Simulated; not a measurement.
# SrLaAlO4 (I4mm): melt, quench and glass, part 2 of 4

Aim: pack the atoms of SrLaAlO4 (I4mm) at random at 1.08 times the crystal's volume, melt them at 2805 K, quench, and relax to a glass.

DFT PBE, scalar-relativistic, plane waves, PAW. The steps go on from the part before.

## (7) Positions and forces

Extended XYZ, with forces in eV/Å:

```xyz
14
Lattice="5.804 0.000 0.000 0.000 5.804 0.000 0.000 0.000 5.804" Properties=species:S:1:pos:R:3:forces:R:3 pbc="T T T" time_fs=68.0 T=3467 dE=3.1497
Al    3.931    2.188    5.849    0.813   -2.422   -1.227
Al    0.578    1.261    1.103   -1.091    2.351    0.658
La    1.603    2.246    3.738    0.185    1.107   -1.057
La    4.609    5.402    3.951    3.274    0.352   -3.372
O     0.732    4.433    4.200    0.795    0.287   -1.085
O     1.860    6.031    1.503   -0.538    0.490    1.115
O     5.533    1.541    2.710    0.814   -0.346   -0.644
O     5.006    0.447    6.134   -0.228    1.975   -1.183
O     3.086    0.812    4.680   -1.199    4.573    0.821
O     3.700    3.404    4.471    1.623   -3.325    0.134
O     0.471    2.954    0.270    1.412   -5.756   -1.623
O     3.416    2.893    1.493   -0.567    0.915   -0.028
Sr   -0.195    4.427    1.392   -0.761   -0.137    3.814
Sr    2.661    4.741   -0.108   -4.532   -0.063    3.677
14
Lattice="5.804 0.000 0.000 0.000 5.804 0.000 0.000 0.000 5.804" Properties=species:S:1:pos:R:3:forces:R:3 pbc="T T T" time_fs=138.0 T=2221 dE=1.8902
Al    3.919    1.789    5.683    1.245    0.480    2.309
Al    0.631    1.149    1.092   -3.954    1.172    0.063
La    1.698    2.184    3.678   -0.752    0.499   -1.358
La    4.686    5.270    3.884    2.460   -0.059   -0.678
O     1.012    4.438    4.191   -0.857   -0.572   -1.091
O     1.788    5.986    1.651    1.725   -2.157    1.278
O     5.370    1.577    2.491    2.097   -0.254    1.421
O     4.823    0.335    6.121    2.980   -0.124   -0.075
O     3.161    0.650    4.650   -3.803    1.468   -1.174
O     4.204    3.221    4.715   -0.960    0.337   -0.674
O     0.645    2.564    0.188    0.799    0.476   -1.233
O     3.288    2.665    1.228   -0.063   -0.484    2.123
Sr   -0.517    4.232    1.330    0.968   -3.283   -0.449
Sr    2.476    4.329    0.183   -1.886    2.501   -0.463
14
Lattice="5.804 0.000 0.000 0.000 5.804 0.000 0.000 0.000 5.804" Properties=species:S:1:pos:R:3:forces:R:3 pbc="T T T" time_fs=206.0 T=3422 dE=2.0955
Al    3.758    1.645    6.264   -0.973   -0.331   -1.320
Al    0.704    1.211    1.339    0.715   -3.643   -3.430
La    1.881    2.164    3.759   -1.794    0.813    1.189
La    4.566    5.141    3.928    3.046   -0.108    0.348
O     0.681    4.320    4.568   -2.248    1.231   -1.862
O     1.188    5.464    2.191    0.826    1.450   -0.392
O     5.670    1.987    2.496   -1.458    1.371    3.434
O     5.148    0.462    6.244   -3.220   -0.367   -0.628
O     2.484    0.548    5.291    3.497    2.760   -0.036
O     3.907    3.129    4.837   -0.733   -0.616    1.598
O     0.756    2.434    0.078    1.933   -2.048   -0.249
O     2.897    2.753    1.708    2.209   -2.482   -0.103
Sr   -0.322    3.850    1.125   -2.310    2.024    0.705
Sr    2.225    4.382    0.323    0.511   -0.055    0.747
14
Lattice="5.804 0.000 0.000 0.000 5.804 0.000 0.000 0.000 5.804" Properties=species:S:1:pos:R:3:forces:R:3 pbc="T T T" time_fs=274.0 T=2441 dE=3.1445
Al    2.881    1.025    6.572    0.041    4.207    0.192
Al    0.165    1.142    1.633   -2.538   -1.751   -1.977
La    1.840    2.067    3.939   -2.984    1.386   -0.501
La    4.189    4.832    4.126    3.781   -1.221   -4.321
O     0.286    4.078    4.575    0.949    0.966    0.736
O     1.212    5.664    1.742    2.799   -0.999    2.311
O     5.565    2.187    2.860   -0.692    0.003    0.030
O     4.478    0.207    6.462   -0.929   -0.091    2.391
O     2.746    0.284    4.827   -1.380    0.668    1.432
O     3.528    2.797    5.363    0.452   -0.254   -0.470
O     0.668    1.698    0.135    1.882    1.741   -0.304
O     2.777    2.408    2.075    0.927   -0.601   -2.746
Sr   -0.614    3.687    0.864    0.375   -1.160    1.930
Sr    2.143    4.335    0.302   -2.682   -2.893    1.298
14
Lattice="5.804 0.000 0.000 0.000 5.804 0.000 0.000 0.000 5.804" Properties=species:S:1:pos:R:3:forces:R:3 pbc="T T T" time_fs=342.0 T=2714 dE=1.3017
Al    2.793    1.375    6.509    0.704    1.102    0.279
Al   -0.243    0.776    1.510   11.018    3.755    2.940
La    1.756    2.036    3.890   -1.565   -0.459   -1.778
La    4.267    4.684    3.808   -0.247   -0.763   -1.900
O     0.349    4.278    4.595    0.343   -0.423    1.068
O     1.304    5.843    2.187   -1.660    1.290    2.323
O     5.584    2.055    2.718   -0.702    0.620    0.398
O     4.137    0.280    7.111   -6.320   -2.476   -0.407
O     2.946   -0.071    5.081   -0.556    3.459   -1.072
O     3.297    2.887    5.370    0.897   -1.646   -0.306
O     1.093    1.720    0.468   -2.201    0.196   -1.504
O     3.038    3.067    2.087    0.224   -2.154    1.312
Sr   -0.689    3.411    0.765    0.353    0.523    0.917
Sr    1.975    4.489    0.788   -0.289   -3.023   -2.271
14
Lattice="5.804 0.000 0.000 0.000 5.804 0.000 0.000 0.000 5.804" Properties=species:S:1:pos:R:3:forces:R:3 pbc="T T T" time_fs=412.0 T=3362 dE=1.7225
Al    3.042    1.593    6.514   -0.059    0.513    0.014
Al   -0.014    0.829    2.030    4.195    3.137   -1.490
La    1.550    1.810    3.918    1.970    1.602    1.602
La    4.185    4.580    3.905    2.484   -1.843   -4.768
O     0.620    4.256    4.507   -0.508   -1.753    3.609
O     1.190    5.669    2.753    1.054    0.890    0.094
O     5.696    2.503    2.657   -0.919   -2.079    0.130
O     4.541   -0.070    7.577   -5.932   -2.444   -2.204
O     3.646    0.261    5.066   -2.105    4.553    3.426
O     3.352    3.132    5.251   -0.769   -3.344    2.736
O     1.278    1.287    0.650   -0.846   -0.058   -1.507
O     2.930    2.626    2.211    0.807   -0.186   -1.305
Sr   -0.424    3.447    0.634   -0.436    0.631    0.124
Sr    2.111    4.624    0.880    1.063    0.381   -0.462
14
Lattice="5.804 0.000 0.000 0.000 5.804 0.000 0.000 0.000 5.804" Properties=species:S:1:pos:R:3:forces:R:3 pbc="T T T" time_fs=480.0 T=3595 dE=-0.7491
Al    2.918    1.636    6.571    3.501   -0.245    1.340
Al    0.095    0.652    2.001   -0.895    0.538   -2.181
La    1.555    1.842    4.131    0.233    1.583   -0.348
La    4.273    4.681    3.891    0.996   -1.438    1.667
O     0.638    3.772    5.077   -1.208   -0.396    0.498
O     0.761    5.230    2.954    0.915    0.229   -0.580
O     5.490    2.068    2.870    0.451   -1.299    0.761
O     4.395   -0.150    7.366   -2.002    1.937   -0.402
O     3.386    0.485    4.848   -0.601   -0.889    1.122
O     3.549    2.856    5.457   -0.381    1.148    0.920
O     1.317    1.078    0.635   -2.105   -0.883    1.353
O     2.887    2.751    2.315   -0.265   -0.784   -1.317
Sr   -0.548    3.594    1.392    0.372   -1.137   -3.089
Sr    2.140    4.467    0.755    0.990    1.635    0.254
```

## (8) The quench, with velocities drawn anew

Contents of input.yaml:

```yaml
crystal:
  lattice:
    - [5.8038575126, 0.0, 0.0]
    - [0.0, 5.8038575126, 0.0]
    - [0.0, 0.0, 5.8038575126]
  atoms:
    - { symbol: Al, position: [0.5028330072, 0.2819606924, 0.1322199283] }
    - { symbol: Al, position: [0.0164247969, 0.1123776495, 0.3447417689] }
    - { symbol: La, position: [0.267883106, 0.3174449126, 0.7117902383] }
    - { symbol: La, position: [0.7361643168, 0.8065519972, 0.6703340232] }
    - { symbol: O, position: [0.1099249717, 0.6498269337, 0.8747302964] }
    - { symbol: O, position: [0.1311071206, 0.9011122687, 0.5090347098] }
    - { symbol: O, position: [0.9458408314, 0.3563503559, 0.4945547883] }
    - { symbol: O, position: [0.7572827461, 0.9740795284, 0.2690858059] }
    - { symbol: O, position: [0.5833464048, 0.0836239245, 0.8352586155] }
    - { symbol: O, position: [0.6115517326, 0.4921495824, 0.9402178548] }
    - { symbol: O, position: [0.2268586173, 0.1857442428, 0.1094195165] }
    - { symbol: O, position: [0.4973606918, 0.4739847785, 0.3988865391] }
    - { symbol: Sr, position: [0.905611405, 0.6191815827, 0.239813227] }
    - { symbol: Sr, position: [0.3686386312, 0.7696577195, 0.1300769934] }
basis:
  ecutwfc: 420
kpoints:
  mp_grid: { grid: [1, 1, 1] }
hamiltonian:
  xc: pbe
scf:
  occupations: { method: gaussian, width: 0.1 }
  convergence: { dr2_threshold: 1.0e-06 }
output:
  forces: true
  stress: true
  eigenvalues: true
md:
  timestep: 2.0
  n_steps: 240
  ensemble: nvt_langevin
  friction: 0.04
  temperature: 2805
  initial_velocities: maxwell_boltzmann
  seed: 543424
  temperature_schedule: [{ n_steps: 240, end_temperature: 300 }]
```

Launch:

```sh
dft run input.yaml --threads 8 --pin off --max-ram 14336MiB --backend cpu --events-out ev --progress --plain --runs-dir out
```

Output, shortened:

```text
Warning: md: disabling space-group detection — thermal motion breaks the input geometry's symmetry, so no spatial operation reduces the k-mesh or symmetrises the density; time reversal is kept, so that k and −k are solved as one point where they differ and the mesh holds both, and exact [...]
Warning: scf.convergence.dr2_threshold = 1e-6 eV is looser than this run's default, which is 1e-7 eV or tighter. The error in the forces grows as the threshold's square root, so leave the key out unless less accurate forces are enough
Warning: output.stress: scf.convergence.dr2_threshold = 1e-6 eV is looser than the 1.4e-9 eV advised for a printed stress (1e-10 eV for each atom of the cell: 14). What an SCF threshold leaves in a stress goes as its square root, and in the free energy as the threshold itself, and one [...]
Warning: RAYON_NUM_THREADS=8 ignored (pool sized by the plan → 8); use --threads N
[...]
md step     0: t =     0.00 fs  T =  2604.6 K (target 2805.0 K)  F+E_penalty+E_count = -25218.04984213 eV  E_kin = 4.713466 eV  P_inst = 19.0559 GPa  (8 SCF iters)
[...]
md step    10: t =    20.00 fs  T =  2805.9 K (target 2705.8 K)  F+E_penalty+E_count = -25216.94279284 eV  E_kin = 5.077716 eV  P_inst = 18.3237 GPa  (8 SCF iters)
[...]
md step    20: t =    40.00 fs  T =  2193.3 K (target 2601.5 K)  F+E_penalty+E_count = -25216.20207008 eV  E_kin = 3.969024 eV  P_inst = 17.2699 GPa  (7 SCF iters)
[...]
md step    30: t =    60.00 fs  T =  1836.1 K (target 2497.1 K)  F+E_penalty+E_count = -25215.63143640 eV  E_kin = 3.322722 eV  P_inst = 21.0144 GPa  (7 SCF iters)
[...]
md step    39: t =    78.00 fs  T =  2814.0 K (target 2403.2 K)  F+E_penalty+E_count = -25214.56843766 eV  E_kin = 5.092332 eV  P_inst = 25.1680 GPa  (6 SCF iters)
md step    40: t =    80.00 fs  T =  2998.1 K (target 2392.7 K)  F+E_penalty+E_count = -25214.63206126 eV  E_kin = 5.425524 eV  P_inst = 25.3548 GPa  (8 SCF iters)
```

## (9) The log goes on: quench, thermostat set-point from 2805 to 300 K

Output, continued, shortened:

```text
md step    41: t =    82.00 fs  T =  3236.8 K (target 2382.3 K)  F+E_penalty+E_count = -25214.55833855 eV  E_kin = 5.857459 eV  P_inst = 25.7076 GPa  (6 SCF iters)
[...]
md step    69: t =   138.00 fs  T =  2354.9 K (target 2090.0 K)  F+E_penalty+E_count = -25215.84301513 eV  E_kin = 4.261443 eV  P_inst = 15.3343 GPa  (5 SCF iters)
[...]
md step   125: t =   250.00 fs  T =  1750.6 K (target 1505.5 K)  F+E_penalty+E_count = -25216.03332275 eV  E_kin = 3.168020 eV  P_inst = 16.9252 GPa  (6 SCF iters)
[...]
md step   152: t =   304.00 fs  T =  1073.4 K (target 1223.7 K)  F+E_penalty+E_count = -25217.53669547 eV  E_kin = 1.942407 eV  P_inst = 19.3805 GPa  (6 SCF iters)
md step   153: t =   306.00 fs  T =  1044.7 K (target 1213.3 K)  F+E_penalty+E_count = -25217.54549882 eV  E_kin = 1.890447 eV  P_inst = 19.5959 GPa  (5 SCF iters)
```

## (10) The log goes on: quench, thermostat set-point from 2805 to 300 K

Output, continued, shortened:

```text
md step   154: t =   308.00 fs  T =   935.3 K (target 1202.8 K)  F+E_penalty+E_count = -25217.58890005 eV  E_kin = 1.692531 eV  P_inst = 19.8127 GPa  (6 SCF iters)
[...]
md step   175: t =   350.00 fs  T =   997.3 K (target 983.7 K)  F+E_penalty+E_count = -25219.08587097 eV  E_kin = 1.804667 eV  P_inst = 18.1276 GPa  (5 SCF iters)
[...]
  atom   7  O      0.72349798    -0.77869177     0.07664705
  atom   8  O     -0.32548244     0.86517021     0.48053630
[...]
--- Stress (GPa, compression-positive) ---
       20.072584       0.678141      -3.192343
        0.678154      18.098482       1.336317
       -3.192345       1.336306      20.039131
  P = ⅓ Tr σ = 19.4034 GPa (194.034 kbar)
--- Band table (eV) ---
[...]
--- MD trajectory: 240 steps, t = 0.0 → 480.0 fs ---
  final state: T = 466.6 K   F+E_penalty+E_count = -25220.49551177 eV   E_kin = 0.844321 eV
```

Run time: 83 s. Hardware: 8 threads of Arm Neoverse V2, shared host; peak memory 0.44 GiB.

## (11) Frames and traces

The trajectory, every 13 steps (energies from step 0); msd is the mean square displacement from the start, the centre of mass held:

| time (fs) | T (K) | potential energy change (meV/atom) | pressure (GPa) | msd O (Å²) | msd Sr (Å²) | msd Al (Å²) | msd La (Å²) |
| --- | --- | --- | --- | --- | --- | --- | --- |
| 0.0 | 2605 | 0.0 | 19.1 | 0.000 | 0.000 | 0.000 | 0.000 |
| 26.0 | 3109 | 93.8 | 17.6 | 0.132 | 0.010 | 0.051 | 0.028 |
| 52.0 | 2372 | 146.7 | 19.8 | 0.265 | 0.035 | 0.211 | 0.096 |
| 78.0 | 2814 | 248.7 | 25.2 | 0.313 | 0.110 | 0.234 | 0.068 |
| 104.0 | 2969 | 261.4 | 16.9 | 0.241 | 0.127 | 0.352 | 0.050 |
| 130.0 | 2531 | 149.2 | 15.3 | 0.249 | 0.170 | 0.418 | 0.073 |
| 156.0 | 1737 | 195.5 | 17.2 | 0.337 | 0.233 | 0.343 | 0.106 |
| 182.0 | 1421 | 168.6 | 21.2 | 0.406 | 0.200 | 0.365 | 0.098 |
| 208.0 | 1747 | 173.0 | 26.0 | 0.582 | 0.198 | 0.188 | 0.084 |
| 234.0 | 1752 | 158.0 | 17.8 | 0.533 | 0.171 | 0.114 | 0.052 |
| 260.0 | 1752 | 129.0 | 16.2 | 0.666 | 0.103 | 0.140 | 0.036 |
| 286.0 | 1867 | 23.3 | 20.9 | 0.601 | 0.153 | 0.119 | 0.053 |
| 312.0 | 788 | 14.5 | 20.2 | 0.595 | 0.183 | 0.067 | 0.085 |
| 338.0 | 1022 | -14.1 | 20.1 | 0.695 | 0.202 | 0.130 | 0.079 |
| 364.0 | 683 | -52.7 | 17.9 | 0.659 | 0.222 | 0.152 | 0.058 |
| 390.0 | 809 | -89.9 | 21.2 | 0.696 | 0.271 | 0.263 | 0.060 |
| 416.0 | 869 | -123.1 | 20.9 | 0.792 | 0.321 | 0.271 | 0.092 |
| 442.0 | 637 | -110.4 | 19.3 | 0.888 | 0.360 | 0.226 | 0.100 |
| 468.0 | 649 | -149.7 | 20.4 | 0.997 | 0.420 | 0.334 | 0.071 |
| 480.0 | 467 | -174.7 | 19.9 | 0.985 | 0.437 | 0.363 | 0.066 |

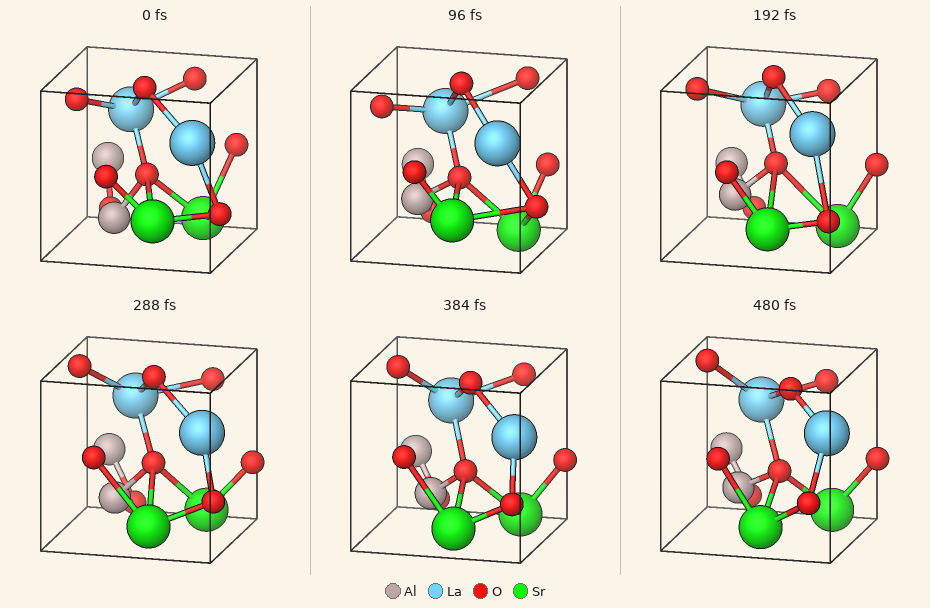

The system at six times, viewed slightly off an axis. Each atom of the cell is drawn once. Atoms are followed across the cell's faces. Sticks are the contacts of the first frame, kept unless stretched by 40 %.

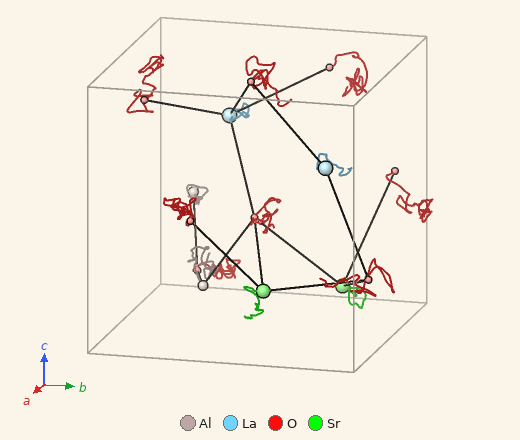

The track of every atom over the whole run, drawn from its starting place (pale balls).

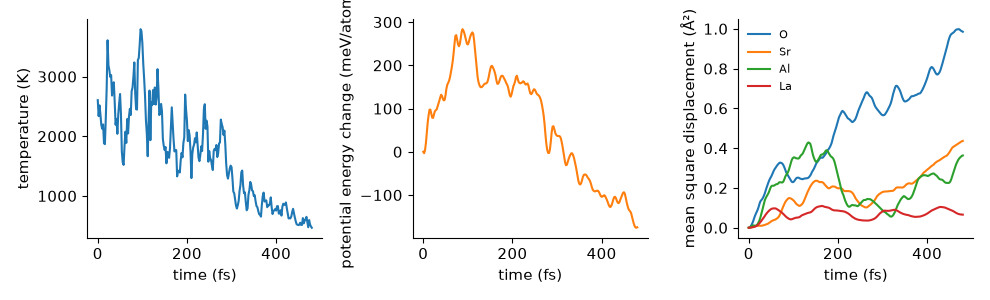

Time series of the run, each on its own scale.

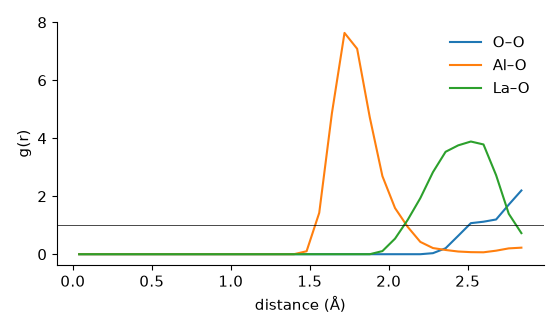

Pair distribution functions over the second half of the run, in bins of 0.08 Å, lightly smoothed, out to 2.9 Å.

First peaks of g(r) (not always the tallest), and, where a minimum follows, the mean number of second-named atoms round a first-named one up to the next minimum:

| pair | peak (Å) | height | minimum (Å) | neighbours |
| --- | --- | --- | --- | --- |
| Al–O | 1.72 | 7.6 | 2.60 | 4.3 |
| La–O | 2.52 | 3.9 | - | - |

## (12) Frames from the trajectory

Positions (Å) and forces (eV/Å):

```xyz
14
Lattice="5.804 0.000 0.000 0.000 5.804 0.000 0.000 0.000 5.804" Properties=species:S:1:pos:R:3:forces:R:3 pbc="T T T" time_fs=68.0 T=2047 dE=3.1837
Al    2.713    1.294    1.233   -1.044    3.629   -1.667
Al   -0.115    0.724    1.846    0.877    1.470   -1.174
La    1.818    1.932    4.120   -0.936   -1.036    1.409
La    4.077    4.439    3.819    0.828    0.793    3.828
O     0.066    4.122    5.194    0.272    0.569   -0.766
O     1.281    5.707    2.228    0.905   -1.354    3.513
O     5.738    1.897    3.149   -3.572   -0.428   -1.449
O     4.103    6.113    1.244    1.990   -1.076    2.715
O     3.105    0.342    4.960   -0.003   -2.219   -1.213
O     3.361    2.866    5.264    1.554    2.016    1.443
O     1.104    1.559    0.567   -2.495    0.203    0.414
O     2.675    2.891    2.166    1.948   -1.066    0.059
Sr    5.381    3.350    1.474   -0.566    1.195   -3.410
Sr    2.147    4.615    0.647    0.244   -2.695   -3.702
14
Lattice="5.804 0.000 0.000 0.000 5.804 0.000 0.000 0.000 5.804" Properties=species:S:1:pos:R:3:forces:R:3 pbc="T T T" time_fs=138.0 T=2355 dE=2.2068
Al    2.688    1.477    1.540   -1.641    0.249   -1.494
Al   -0.298    0.581    1.890    3.007    0.644   -0.299
La    1.309    2.101    4.148    0.677   -2.078    1.171
La    4.053    4.464    3.958   -1.035    0.218   -2.361
O     0.243    4.214    4.638    0.836   -0.677    1.602
O     1.389    5.796    2.406   -0.438   -0.229    1.559
O     5.154    1.821    3.031   -0.608    0.609   -1.233
O     4.008    5.472    1.442    1.782    2.076    0.992
O     3.173    0.411    4.696   -0.377   -0.736   -0.064
O     3.215    2.682    5.587    0.408    1.267    1.963
O     0.932    1.321    0.683   -1.172    1.910   -1.721
O     2.686    2.947    2.564   -0.065   -0.893   -1.693
Sr    5.083    3.431    0.957    0.566   -1.567    0.690
Sr    2.095    4.830    0.304   -1.939   -0.792    0.887
14
Lattice="5.804 0.000 0.000 0.000 5.804 0.000 0.000 0.000 5.804" Properties=species:S:1:pos:R:3:forces:R:3 pbc="T T T" time_fs=206.0 T=2014 dE=2.2828
Al    2.450    1.490    1.293    0.837    3.108   -1.517
Al   -0.097    0.883    1.960    1.722   -1.842   -0.555
La    1.062    2.069    4.264    3.016    0.024   -0.794
La    3.691    4.543    4.025    1.613   -0.016   -2.757
O     0.253    4.124    4.694   -1.438    0.307    0.081
O     1.753    6.143    2.330   -1.893   -1.169    2.440
O     5.060    1.945    3.099   -1.492    0.093   -0.601
O     4.681    5.519    1.386   -1.132    0.151    0.978
O     2.892    0.352    5.176    1.060    3.412   -0.343
O     3.192    3.261    5.806   -1.002   -2.381   -1.775
O     0.713    1.712    0.624   -0.035   -0.905    0.190
O     2.251    2.805    2.386    1.581    2.164    1.179
Sr    5.056    3.401    1.027    0.333    0.551    1.023
Sr    1.771    4.872    0.489   -3.171   -3.497    2.450
14
Lattice="5.804 0.000 0.000 0.000 5.804 0.000 0.000 0.000 5.804" Properties=species:S:1:pos:R:3:forces:R:3 pbc="T T T" time_fs=274.0 T=1894 dE=0.5606
Al    2.626    1.754    1.106   -0.719   -3.056   -0.832
Al    0.141    0.609    1.937   -2.023    0.676    1.834
La    1.250    1.947    4.188    0.548   -0.027   -0.221
La    3.775    4.783    3.829    0.248    1.568   -1.126
O    -0.003    4.379    4.445    1.349   -0.874    1.580
O     1.847    6.051    2.492   -1.249    0.831    0.030
O     5.034    1.614    3.193    2.181   -0.266   -1.200
O     4.568    5.436    1.584    0.451    0.277    0.732
O     2.863    0.552    5.657    0.258   -0.156   -1.290
O     3.171    3.075    5.281    0.088   -0.310    1.612
O     0.667    1.577    0.630    1.146    1.574   -0.457
O     2.790    2.918    2.335   -0.401    1.079   -0.230
Sr    5.160    3.541    0.900   -1.382   -3.016   -0.849
Sr    1.984    4.492    0.646   -0.496    1.700    0.415
14
Lattice="5.804 0.000 0.000 0.000 5.804 0.000 0.000 0.000 5.804" Properties=species:S:1:pos:R:3:forces:R:3 pbc="T T T" time_fs=342.0 T=1235 dE=-0.4607
Al    2.594    1.729    1.020   -0.358   -1.386   -1.653
Al    0.227    0.729    1.964   -0.200    1.347   -0.627
La    1.444    1.989    4.191    0.275    2.038   -2.828
La    3.816    4.862    3.641    1.619    0.042    0.680
O     0.321    4.326    4.448   -0.753   -0.437    1.188
O     1.923    6.329    2.436    0.693   -1.447   -1.050
O     5.221    1.882    2.978    0.599   -0.592   -0.689
O     4.987    5.286    1.677   -0.950   -0.810    0.242
O     3.147    0.610    5.417    0.392   -0.614    0.471
O     3.012    3.074    5.473    1.843   -0.485   -0.798
O     0.804    1.618    0.384   -0.239   -1.378    3.788
O     2.782    2.881    2.217    0.490    2.715    1.378
Sr    5.100    3.274    0.807   -0.607   -0.294   -0.775
Sr    2.107    4.676    0.608   -2.802    1.301    0.673
14
Lattice="5.804 0.000 0.000 0.000 5.804 0.000 0.000 0.000 5.804" Properties=species:S:1:pos:R:3:forces:R:3 pbc="T T T" time_fs=412.0 T=670 dE=-1.5648
Al    2.476    1.463    1.118    0.861    2.959    0.533
Al    0.128    0.664    1.841    0.036   -0.111    1.602
La    1.365    2.199    4.121    0.829    0.716   -1.466
La    3.784    5.078    3.736    1.865   -0.229   -1.010
O     0.271    4.254    4.666   -0.174   -0.458   -0.261
O     1.942    6.184    2.350   -1.413   -0.576    1.142
O     5.173    1.420    3.230    0.495    0.203   -1.111
O     4.937    5.143    1.601    0.199    0.411    0.350
O     2.998    0.606    5.548    1.312    1.042   -1.158
O     3.127    3.340    5.002    0.526    0.262   -0.086
O     0.799    1.717    0.535   -0.229   -1.571    0.759
O     2.824    2.944    1.983   -0.170   -0.254    0.242
Sr    4.965    3.179    0.692   -2.409    0.188   -0.491
Sr    1.931    4.678    0.501   -1.727   -2.583    0.957
14
Lattice="5.804 0.000 0.000 0.000 5.804 0.000 0.000 0.000 5.804" Properties=species:S:1:pos:R:3:forces:R:3 pbc="T T T" time_fs=480.0 T=467 dE=-2.4457
Al    2.393    1.642    1.323    1.886   -0.545   -1.310
Al    0.174    0.624    2.005   -2.021   -0.078   -0.168
La    1.423    2.160    4.110    0.085    2.102    1.236
La    3.844    5.061    3.795    2.085    0.875   -1.324
O     0.312    4.079    4.598   -0.708   -0.303    0.325
O     1.858    6.249    2.495    0.977   -0.512    1.380
O     5.030    1.670    2.992    0.723   -0.779    0.077
O     5.382    4.861    1.793   -0.325    0.865    0.481
O     3.230    0.808    5.814   -0.011   -0.024   -0.192
O     3.088    3.615    5.013   -0.533   -1.328    0.252
O     0.805    1.602    0.642   -1.151   -0.082   -0.898
O     2.739    3.140    2.081   -0.429   -0.256    0.591
Sr    4.797    3.059    0.693   -0.591   -0.582   -0.476
Sr    1.715    4.659    0.599    0.013    0.647    0.028
```

(Part 2 of 4 ends here.)
